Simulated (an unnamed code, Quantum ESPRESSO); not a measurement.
# Li3ClO (Pm-3m): modes at Γ and the response to a field, part 2 of 3

Which modes does Li3ClO (Pm-3m) have at the zone centre?

Quantum ESPRESSO 7.5; DFT PBEsol, scalar-relativistic, plane waves, PseudoDojo norm-conserving pseudopotentials.

So far. Step 2 (A first look): A gap of 4.6 eV opens on this mesh, so the crystal is taken as an insulator; the start stands at -3.1 GPa. Step 4 (Self-consistent run for the response): The cell stands at -0.19 GPa, close enough for phonons. The relaxed cell has a = 3.833 Å (conventional setting).

### Step 5. Zone-centre response

At q = 0 one unit cell holds all displacements; symmetry groups them into irreducible representations that are solved one by one. The response to a field gives ε∞ and the Born charges, which polar modes need.

File ph.in:

```
phonons
&inputph
   prefix = 'x'
   outdir = './tmp'
   fildyn = 'g.dyn'
   tr2_ph = 1.0d-18
   epsil = .true.
/
0.000000000 0.000000000 0.000000000
```

Launch:

```console
$ OMP_NUM_THREADS=1 mpirun -n 4 ph.x -nk 4 -in ph.in > ph.out
```

Log:

```text
[banners, grids, parts of the stress and lines that vanish by symmetry left out]
[banner, memory and clock lines left out]
Program PHONON v.7.5

     ./tmp/x.save/

     IMPORTANT: XC functional enforced from input :
     Exchange-correlation= PBESOL
                           (   1   4  10   8   0   0   0)
     Any further DFT definition will be discarded
     Please, verify this is what you really want

     G-vector sticks info

     Check: negative core charge=   -0.000003
     Reading collected, re-writing distributed wavefunctions in ./tmp/

     Number and degeneracy of irreps per q-point
       N         xq(1)         xq(2)         xq(3)   N irreps
       1   0.000000000   0.000000000   0.000000000       5
        3   3   3   3   3

     Calculation of q =    0.0000000   0.0000000   0.0000000

     phonons

     bravais-lattice index     =            1
     lattice parameter (alat)  =       7.2439  a.u.
     unit-cell volume          =     380.1107 (a.u.)^3
     number of atoms/cell      =            5
     number of atomic types    =            3
     kinetic-energy cut-off    =      72.0000  Ry
     charge density cut-off    =     288.0000  Ry
     convergence threshold     =      1.0E-18
     beta                      =       0.7000
     number of iterations used =            4
     Exchange-correlation= PBESOL
                           (   1   4  10   8   0   0   0)

     celldm(1)=    7.24386  celldm(2)=    0.00000  celldm(3)=    0.00000
     celldm(4)=    0.00000  celldm(5)=    0.00000  celldm(6)=    0.00000

     crystal axes: (cart. coord. in units of alat)
               a(1) = (  1.0000  0.0000  0.0000 )
               a(2) = (  0.0000  1.0000  0.0000 )
               a(3) = (  0.0000  0.0000  1.0000 )

     reciprocal axes: (cart. coord. in units 2 pi/alat)
               b(1) = (  1.0000  0.0000  0.0000 )
               b(2) = (  0.0000  1.0000  0.0000 )
               b(3) = (  0.0000  0.0000  1.0000 )

     Atoms inside the unit cell:

     Cartesian axes

     site n.  atom      mass           positions (alat units)
        1  Li      6.9400   tau(    1) = (    0.00000    0.50000    0.50000  )
        2  Li      6.9400   tau(    2) = (    0.50000    0.00000    0.50000  )
        3  Li      6.9400   tau(    3) = (    0.50000    0.50000    0.00000  )
        4  Cl     35.4500   tau(    4) = (    0.00000    0.00000    0.00000  )
        5  O      15.9990   tau(    5) = (    0.50000    0.50000    0.50000  )

     Computing dynamical matrix for
                    q = (   0.0000000   0.0000000   0.0000000 )

     49 Sym.Ops. (with q -> -q+G )

     G cutoff =  382.8008  (  31439 G-vectors)     FFT grid: ( 40, 40, 40)
     number of k points=    20
                       cart. coord. in units 2pi/alat
        k(    1) = (   0.0000000   0.0000000   0.0000000), wk =   0.0092593
        k(    2) = (   0.0000000   0.0000000   0.1666667), wk =   0.0555556
        k(    3) = (   0.0000000   0.0000000   0.3333333), wk =   0.0555556
        [... further k-points left out ...]

     PseudoPot. # 1 for Li read from file:
     ./pseudo/Li.upf
     Pseudo is Norm-conserving, Zval =  3.0
     Using radial grid of 1944 points,  4 beta functions with:
                l(1) =   0
                l(2) =   0
                l(3) =   1
                l(4) =   1

     PseudoPot. # 2 for Cl read from file:
     ./pseudo/Cl.upf
     Pseudo is Norm-conserving + core correction, Zval =  7.0
     Using radial grid of 1028 points,  6 beta functions with:
                l(1) =   0
                l(2) =   0
                l(3) =   1
                l(4) =   1
                l(5) =   2
                l(6) =   2

     PseudoPot. # 3 for O  read from file:
     ./pseudo/O.upf
     Pseudo is Norm-conserving + core correction, Zval =  6.0
     Using radial grid of  936 points,  5 beta functions with:
                l(1) =   0
                l(2) =   0
                l(3) =   1
                l(4) =   1
                l(5) =   2

     Mode symmetry, O_h (m-3m)  point group:

     Electric field:
     Dielectric constant
     Born effective charges as d Force / d E

     Atomic displacements:
     There are    5 irreducible representations

     Representation     1      3 modes -  To be done

     Representation     2      3 modes -  To be done

     Representation     3      3 modes -  To be done

     Representation     4      3 modes -  To be done

     Representation     5      3 modes -  To be done

     Alpha used in Ewald sum =   2.8000

     Electric Fields Calculation

      thresh= 1.000E-02 alpha_mix =  0.700 |ddv_scf|^2 =  1.038E-07

      thresh= 3.222E-05 alpha_mix =  0.700 |ddv_scf|^2 =  2.103E-08

      thresh= 1.450E-05 alpha_mix =  0.700 |ddv_scf|^2 =  5.930E-10

      thresh= 2.435E-06 alpha_mix =  0.700 |ddv_scf|^2 =  2.109E-11

      thresh= 4.592E-07 alpha_mix =  0.700 |ddv_scf|^2 =  1.873E-13

      thresh= 4.328E-08 alpha_mix =  0.700 |ddv_scf|^2 =  4.125E-15

      thresh= 6.423E-09 alpha_mix =  0.700 |ddv_scf|^2 =  4.096E-17

      thresh= 6.400E-10 alpha_mix =  0.700 |ddv_scf|^2 =  1.495E-18

      thresh= 1.223E-10 alpha_mix =  0.700 |ddv_scf|^2 =  2.143E-20

     End of electric fields calculation

          Dielectric constant in cartesian axis

          (       3.234839145       0.000000000       0.000000000 )
          (       0.000000000       3.234839145       0.000000000 )
          (       0.000000000       0.000000000       3.234839145 )

          Effective charges (d Force / dE) in cartesian axis without acoustic sum rule applied (asr)

           atom    1  Li    Mean Z*:        1.09830
      Ex  (        0.99512        0.00000        0.00000 )
      Ey  (        0.00000        1.14990        0.00000 )
      Ez  (        0.00000        0.00000        1.14990 )
           atom    2  Li    Mean Z*:        1.09830
      Ex  (        1.14990        0.00000        0.00000 )
      Ey  (        0.00000        0.99512        0.00000 )
      Ez  (        0.00000        0.00000        1.14990 )
           atom    3  Li    Mean Z*:        1.09830
      Ex  (        1.14990        0.00000        0.00000 )
      Ey  (        0.00000        1.14990        0.00000 )
      Ez  (        0.00000        0.00000        0.99512 )
           atom    4  Cl    Mean Z*:       -1.26424
      Ex  (       -1.26424        0.00000        0.00000 )
      Ey  (        0.00000       -1.26424        0.00000 )
      Ez  (        0.00000        0.00000       -1.26424 )
           atom    5  O     Mean Z*:       -2.03020
      Ex  (       -2.03020        0.00000        0.00000 )
      Ey  (        0.00000       -2.03020        0.00000 )
      Ez  (        0.00000        0.00000       -2.03020 )

          Effective charges Sum: Mean:        0.00047
              0.00047        0.00000        0.00000
              0.00000        0.00047        0.00000
              0.00000        0.00000        0.00047

          Effective charges (d Force / dE) in cartesian axis with asr applied:
           atom    1  Li    Mean Z*:        1.09821
      E*x (        0.99502        0.00000        0.00000 )
      E*y (        0.00000        1.14981        0.00000 )
      E*z (        0.00000        0.00000        1.14981 )
           atom    2  Li    Mean Z*:        1.09821
      E*x (        1.14981        0.00000        0.00000 )
      E*y (        0.00000        0.99502        0.00000 )
      E*z (        0.00000        0.00000        1.14981 )
           atom    3  Li    Mean Z*:        1.09821
      E*x (        1.14981        0.00000        0.00000 )
      E*y (        0.00000        1.14981        0.00000 )
      E*z (        0.00000        0.00000        0.99502 )
           atom    4  Cl    Mean Z*:       -1.26434
      E*x (       -1.26434        0.00000        0.00000 )
      E*y (        0.00000       -1.26434        0.00000 )
      E*z (        0.00000        0.00000       -1.26434 )
           atom    5  O     Mean Z*:       -2.03030
      E*x (       -2.03030        0.00000        0.00000 )
      E*y (        0.00000       -2.03030        0.00000 )
      E*z (        0.00000        0.00000       -2.03030 )

     Representation #   1 modes #   1   2   3

     Self-consistent Calculation

      thresh= 1.000E-02 alpha_mix =  0.700 |ddv_scf|^2 =  1.798E-07

      thresh= 4.240E-05 alpha_mix =  0.700 |ddv_scf|^2 =  1.241E-08

      thresh= 1.114E-05 alpha_mix =  0.700 |ddv_scf|^2 =  7.443E-10

      thresh= 2.728E-06 alpha_mix =  0.700 |ddv_scf|^2 =  1.781E-11

      thresh= 4.220E-07 alpha_mix =  0.700 |ddv_scf|^2 =  2.728E-13

[...]
End of self-consistent calculation

     Convergence has been achieved

     Representation #   2 modes #   4   5   6

     Self-consistent Calculation

[...]
End of self-consistent calculation

     Convergence has been achieved

     Representation #   3 modes #   7   8   9

     Self-consistent Calculation

[...]
End of self-consistent calculation

     Convergence has been achieved

     Representation #   4 modes #  10  11  12

     Self-consistent Calculation

[...]
End of self-consistent calculation

     Convergence has been achieved

     Representation #   5 modes #  13  14  15

     Self-consistent Calculation

      thresh= 1.000E-02 alpha_mix =  0.700 |ddv_scf|^2 =  4.624E-08

      thresh= 2.150E-05 alpha_mix =  0.700 |ddv_scf|^2 =  1.889E-09

      thresh= 4.346E-06 alpha_mix =  0.700 |ddv_scf|^2 =  1.135E-11

      thresh= 3.369E-07 alpha_mix =  0.700 |ddv_scf|^2 =  3.054E-14

      thresh= 1.747E-08 alpha_mix =  0.700 |ddv_scf|^2 =  3.274E-16

      thresh= 1.809E-09 alpha_mix =  0.700 |ddv_scf|^2 =  1.089E-17

      thresh= 3.300E-10 alpha_mix =  0.700 |ddv_scf|^2 =  1.114E-20

     End of self-consistent calculation

     Convergence has been achieved

     Number of q in the star =    1
     List of q in the star:
          1   0.000000000   0.000000000   0.000000000

          Dielectric constant in cartesian axis

          (       3.234839145       0.000000000       0.000000000 )
          (       0.000000000       3.234839145       0.000000000 )
          (       0.000000000       0.000000000       3.234839145 )

          Effective charges (d Force / dE) in cartesian axis without acoustic sum rule applied (asr)

           atom    1  Li    Mean Z*:        1.09830
      Ex  (        0.99512        0.00000        0.00000 )
      Ey  (        0.00000        1.14990        0.00000 )
      Ez  (        0.00000        0.00000        1.14990 )
           atom    2  Li    Mean Z*:        1.09830
      Ex  (        1.14990        0.00000        0.00000 )
      Ey  (        0.00000        0.99512        0.00000 )
      Ez  (        0.00000        0.00000        1.14990 )
           atom    3  Li    Mean Z*:        1.09830
      Ex  (        1.14990        0.00000        0.00000 )
      Ey  (        0.00000        1.14990        0.00000 )
      Ez  (        0.00000        0.00000        0.99512 )
           atom    4  Cl    Mean Z*:       -1.26424
      Ex  (       -1.26424        0.00000        0.00000 )
      Ey  (        0.00000       -1.26424        0.00000 )
      Ez  (        0.00000        0.00000       -1.26424 )
           atom    5  O     Mean Z*:       -2.03020
      Ex  (       -2.03020        0.00000        0.00000 )
      Ey  (        0.00000       -2.03020        0.00000 )
      Ez  (        0.00000        0.00000       -2.03020 )

          Effective charges Sum: Mean:        0.00047
              0.00047        0.00000        0.00000
              0.00000        0.00047        0.00000
              0.00000        0.00000        0.00047

          Effective charges (d Force / dE) in cartesian axis with asr applied:
           atom    1  Li    Mean Z*:        1.09821
      E*x (        0.99502        0.00000        0.00000 )
      E*y (        0.00000        1.14981        0.00000 )
      E*z (        0.00000        0.00000        1.14981 )
           atom    2  Li    Mean Z*:        1.09821
      E*x (        1.14981        0.00000        0.00000 )
      E*y (        0.00000        0.99502        0.00000 )
      E*z (        0.00000        0.00000        1.14981 )
           atom    3  Li    Mean Z*:        1.09821
      E*x (        1.14981        0.00000        0.00000 )
      E*y (        0.00000        1.14981        0.00000 )
      E*z (        0.00000        0.00000        0.99502 )
           atom    4  Cl    Mean Z*:       -1.26434
      E*x (       -1.26434        0.00000        0.00000 )
      E*y (        0.00000       -1.26434        0.00000 )
      E*z (        0.00000        0.00000       -1.26434 )
           atom    5  O     Mean Z*:       -2.03030
      E*x (       -2.03030        0.00000        0.00000 )
      E*y (        0.00000       -2.03030        0.00000 )
      E*z (        0.00000        0.00000       -2.03030 )

     Diagonalizing the dynamical matrix

     q = (    0.000000000   0.000000000   0.000000000 )

 **************************************************************************
     freq (    1) =      -1.340910 [THz] =     -44.727945 [cm-1]
     freq (    2) =      -1.340910 [THz] =     -44.727945 [cm-1]
     freq (    3) =      -1.340910 [THz] =     -44.727945 [cm-1]
     freq (    4) =       4.402190 [THz] =     146.841256 [cm-1]
     freq (    5) =       4.402190 [THz] =     146.841256 [cm-1]
     freq (    6) =       4.402190 [THz] =     146.841256 [cm-1]
     freq (    7) =       6.470128 [THz] =     215.820229 [cm-1]
     freq (    8) =       6.470128 [THz] =     215.820229 [cm-1]
     freq (    9) =       6.470128 [THz] =     215.820229 [cm-1]
     freq (   10) =      11.026667 [THz] =     367.810033 [cm-1]
     freq (   11) =      11.026667 [THz] =     367.810033 [cm-1]
     freq (   12) =      11.026667 [THz] =     367.810033 [cm-1]
     freq (   13) =      16.829752 [THz] =     561.380095 [cm-1]
     freq (   14) =      16.829752 [THz] =     561.380095 [cm-1]
     freq (   15) =      16.829752 [THz] =     561.380095 [cm-1]
 **************************************************************************

     Mode symmetry, O_h (m-3m)  point group:

     freq (   1-   3) =        -44.7  [cm-1]   --> T_1u G_15  G_4- I
     freq (   4-   6) =        146.8  [cm-1]   --> T_1u G_15  G_4- I
     freq (   7-   9) =        215.8  [cm-1]   --> T_2u G_25  G_5-
     freq (  10-  12) =        367.8  [cm-1]   --> T_1u G_15  G_4- I
     freq (  13-  15) =        561.4  [cm-1]   --> T_1u G_15  G_4- I
```

Read from the output:

```yaml
miss_of_the_charge_sum_rule: 4.80e-4 e
largest_acoustic_frequency_at_the_zone_centre_before_the_sum_rule: -44.73 cm⁻¹
highest_optical_zone_centre_mode_no_lo_to_term: 561.4 cm⁻¹
lowest_optical_zone_centre_mode: 146.8 cm⁻¹
mean_high_frequency_dielectric_constant: 3.235
largest_born_charge_in_size_third_of_the_trace: 2.030 e
```

Born charge (rows field, columns displacement), before the sum rule (e), principal values of the symmetric part by kind of site:

| atom | atoms with these values | low | middle | high | mean |
| --- | --- | --- | --- | --- | --- |
| Li1 | 3 | 1.00 | 1.15 | 1.15 | 1.10 |
| Cl4 | 1 | -1.26 | -1.26 | -1.26 | -1.26 |
| O5 | 1 | -2.03 | -2.03 | -2.03 | -2.03 |

In full for Cl4:

```
-1.26  0.00  0.00
 0.00 -1.26  0.00
 0.00  0.00 -1.26
```

High-frequency dielectric tensor:

```
3.23 0.00 0.00
0.00 3.23 0.00
0.00 0.00 3.23
```

The acoustic modes at Γ come out as far as 44.7 cm⁻¹ from zero, where they should vanish, a sizeable error of basis and grid or of the response kernel of this functional; the Born charges miss their sum rule by 4.8e-4 e, which is good.

### Step 6. Zone-centre analysis

A rigid shift of the crystal must cost nothing, but grids and finite bases break this; the acoustic sum rule is imposed before the matrix is diagonalised again. With Born charges the intensities follow, and the static dielectric tensor.

File dynmat.in:

```
&input
   fildyn = 'g.dyn'
   asr = 'simple'
   fileig = 'dynmat.eig'
   lperm = .true.
/
```

Launch:

```console
$ dynmat.x -in dynmat.in > dynmat.out
```

Log:

```text
[banner, memory and clock lines left out]
Program DYNMAT v.7.5

     Reading Dynamical Matrix from file g.dyn
     ...Force constants read
     ...epsilon and Z* read
     A direction for q was not specified:TO-LO splitting will be absent

     Polarizability (A^3 units)
     multiply by 0.573084 for Clausius-Mossotti correction
        10.017282    0.000000    0.000000
         0.000000   10.017282    0.000000
         0.000000    0.000000   10.017282

     IR activities are in (D/A)^2/amu units

# mode   [cm-1]    [THz]      IR
    1     -0.00   -0.0000    0.0000
    2      0.00    0.0000    0.0000
    3      0.00    0.0000    0.0000
    4    153.04    4.5880    5.4945
    5    153.04    4.5880    5.4945
    6    153.04    4.5880    5.4945
    7    224.52    6.7309    0.0000
    8    224.52    6.7309    0.0000
    9    224.52    6.7309    0.0000
   10    372.81   11.1767    8.9701
   11    372.81   11.1767    8.9701
   12    372.81   11.1767    8.9701
   13    563.09   16.8810    4.6012
   14    563.09   16.8810    4.6012
   15    563.09   16.8810    4.6012

Electronic dielectric permittivity tensor (relative, adimensional)
         3.234839    0.000000    0.000000
         0.000000    3.234839    0.000000
         0.000000    0.000000    3.234839

 ... with zone-center polar mode contributions
        15.111111    0.000000    0.000000
         0.000000   15.111111   -0.000000
         0.000000   -0.000000   15.111111

[end of the log left out, with the tail of the file of modes that dynmat.x writes under the same name]
```

Numbers from this step:

- highest optical zone-centre mode (no LO-TO term): 563.1 cm⁻¹
- lowest optical zone-centre mode: 153.0 cm⁻¹
- mean static dielectric constant: 15.11

Unit eigenvectors of the mass-weighted matrix after the sum rule; no LO-TO term. Modes at Γ, with each element's share of the kinetic energy:

| mode | frequency (cm⁻¹) | symmetry | Li % | Cl % | O % |
| --- | --- | --- | --- | --- | --- |
| 1 | 0.0 | acoustic | 29 | 49 | 22 |
| 2 | 0.0 | acoustic | 29 | 49 | 22 |
| 3 | 0.0 | acoustic | 29 | 49 | 22 |
| 4 | 153.0 | T1u | 45 | 48 | 8 |
| 5 | 153.0 | T1u | 45 | 48 | 8 |
| 6 | 153.0 | T1u | 45 | 48 | 8 |
| 7 | 224.5 | T2u | 100 | 0 | 0 |
| 8 | 224.5 | T2u | 100 | 0 | 0 |
| 9 | 224.5 | T2u | 100 | 0 | 0 |
| 10 | 372.8 | T1u | 46 | 3 | 50 |
| 11 | 372.8 | T1u | 46 | 3 | 50 |
| 12 | 372.8 | T1u | 46 | 3 | 50 |
| 13 | 563.1 | T1u | 80 | 0 | 20 |
| 14 | 563.1 | T1u | 80 | 0 | 20 |
| 15 | 563.1 | T1u | 80 | 0 | 20 |

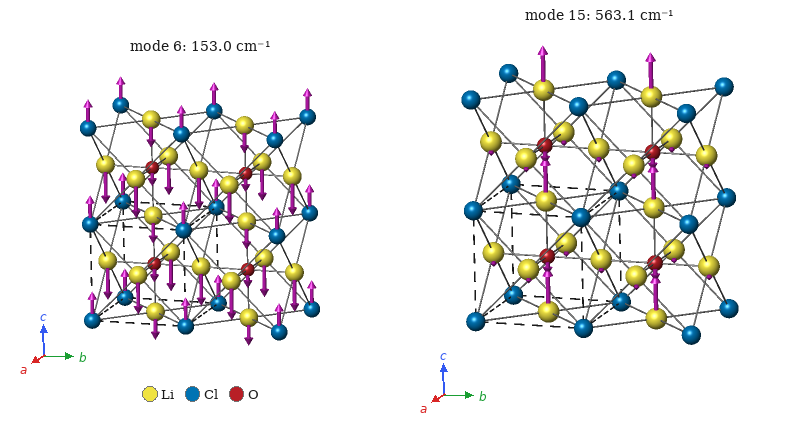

Displacement patterns of modes 6 and 15 at Γ; arrows are exaggerated. 1×2×2 cells are drawn. Some periodic images of atoms are drawn too.

Degenerate modes summed, no LO-TO term. Infrared lines, with heights relative to the strongest:

| position (cm⁻¹) | lines merged | label | IR intensity, relative |
| --- | --- | --- | --- |
| 153 | 3 | T1u | 61 |
| 225 | 3 | T2u | 0.0 |
| 373 | 3 | T1u | 100 |
| 563 | 3 | T1u | 51 |

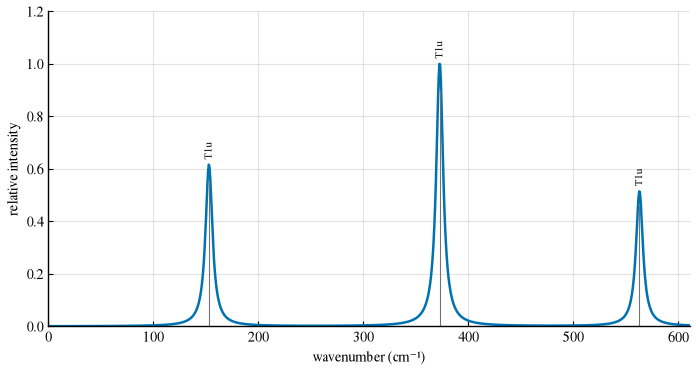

The infrared spectrum, broadened with Lorentzians of width 8 cm⁻¹; bars mark the lines.

Static dielectric tensor (ions relaxed, fixed cell):

```
15.11  0.00  0.00
 0.00 15.11  0.00
 0.00  0.00 15.11
```

The rule also moves an optical mode by 8.7 cm⁻¹.

### Step 7. Sum rules set otherwise (asr no)

Without the rule the raw error of the acoustic modes shows.

File dynmat.in:

```
&input
   fildyn = 'g.dyn'
   asr = 'no'
   fileig = 'dynmat.eig'
   lperm = .true.
/
```

Launch:

```console
$ dynmat.x -in dynmat.in > dynmat.out
```

Log:

```text
[banner, memory and clock lines left out]
Program DYNMAT v.7.5

     Reading Dynamical Matrix from file g.dyn
     ...Force constants read
     ...epsilon and Z* read
     A direction for q was not specified:TO-LO splitting will be absent

     Polarizability (A^3 units)
     multiply by 0.573084 for Clausius-Mossotti correction
        10.017282    0.000000    0.000000
         0.000000   10.017282    0.000000
         0.000000    0.000000   10.017282

     IR activities are in (D/A)^2/amu units

# mode   [cm-1]    [THz]      IR
    1    -44.73   -1.3409    0.0199
    2    -44.73   -1.3409    0.0199
    3    -44.73   -1.3409    0.0199
    4    146.84    4.4022    5.5253
    5    146.84    4.4022    5.5253
    6    146.84    4.4022    5.5253
    7    215.82    6.4701    0.0000
    8    215.82    6.4701    0.0000
    9    215.82    6.4701    0.0000
   10    367.81   11.0267    8.9438
   11    367.81   11.0267    8.9438
   12    367.81   11.0267    8.9438
   13    561.38   16.8298    4.5782
   14    561.38   16.8298    4.5782
   15    561.38   16.8298    4.5782

Electronic dielectric permittivity tensor (relative, adimensional)
         3.234839    0.000000    0.000000
         0.000000    3.234839    0.000000
         0.000000    0.000000    3.234839

 ... with zone-center polar mode contributions
        15.991095    0.000000    0.000000
         0.000000   15.991095   -0.000000
         0.000000   -0.000000   15.991095

[end of the log left out, with the tail of the file of modes that dynmat.x writes under the same name]
```

This step gave:

```
highest optical zone-centre mode (no LO-TO term) : 561.4 cm⁻¹
lowest optical zone-centre mode                  : 146.8 cm⁻¹
mean static dielectric constant                  : 15.99
```

Zone-centre frequencies as printed; negative means imaginary. Modes:

| mode | frequency (cm⁻¹) |
| --- | --- |
| 1 | -44.73 |
| 2 | -44.73 |
| 3 | -44.73 |
| 4 | 146.8 |
| 5 | 146.8 |
| 6 | 146.8 |
| 7 | 215.8 |
| 8 | 215.8 |
| 9 | 215.8 |
| 10 | 367.8 |
| 11 | 367.8 |
| 12 | 367.8 |
| 13 | 561.4 |
| 14 | 561.4 |
| 15 | 561.4 |

Against the first rule no mode moves by more than 44.8 cm⁻¹.

[end of part 2 of 3]

[Host names and launcher messages were left out of these logs when they were recorded.]

[Logs are printed without paths, hosts, clocks, repeated set-up lines and the standing remarks that a program may print on its own settings, such as how far it seeks lower states.]

[Hosts, paths, dates, database ids (printed as entryN), source tags and the programs' standing remarks are cut or masked in the printed files.]
